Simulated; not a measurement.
# Optical absorption of PbI₂ by LDA, PBE and r²SCAN

PbI₂, trigonal, space group P3̄m1 (No. 164), a = 4.555 Å and c = 6.977 Å. The same cell was run with LDA, PBE and r²SCAN on 9 × 9 × 4 k-points, from independent transitions between the bands. The plot shows ε₂ for a field along the optic axis.

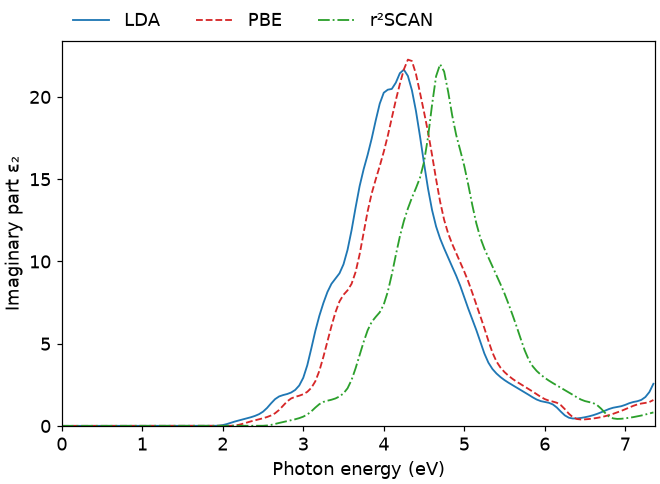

| functional | smallest vertical gap (eV) | ε∞, field along the optic axis | one peak of ε₂ (eV) |
| --- | --- | --- | --- |
| LDA | 2.04 | 7.34 | 4.2 |
| PBE | 2.22 | 6.94 | 4.3 |
| r²SCAN | 2.61 | 6.16 | 4.7 |

r²SCAN opens the widest vertical gap, 2.61 eV, 0.57 eV more than LDA, and has the lowest ε∞. Small bumps can be left over from the k-mesh. The attraction between electron and hole is left out; it would move strength to lower energies. Local fields are left out. These functionals as a rule give too small a gap, while the missing spin–orbit coupling, sizeable for Pb and I, as a rule widens it.

Unless a measurement is named, the values are calculated.

Measured cost of the runs behind these results (SCF and optical response, PbI2, 3 atoms, k-mesh 6×6×4, dense mesh 9×9×4), all on 4 threads of Intel Xeon Platinum 8488C (Sapphire Rapids), shared host:

| level | cutoff | wall time |
| --- | --- | --- |
| PBE | 420 eV | 54 s |
| LDA | 420 eV | 53 s |
| r2SCAN | 500 eV | 78 s |
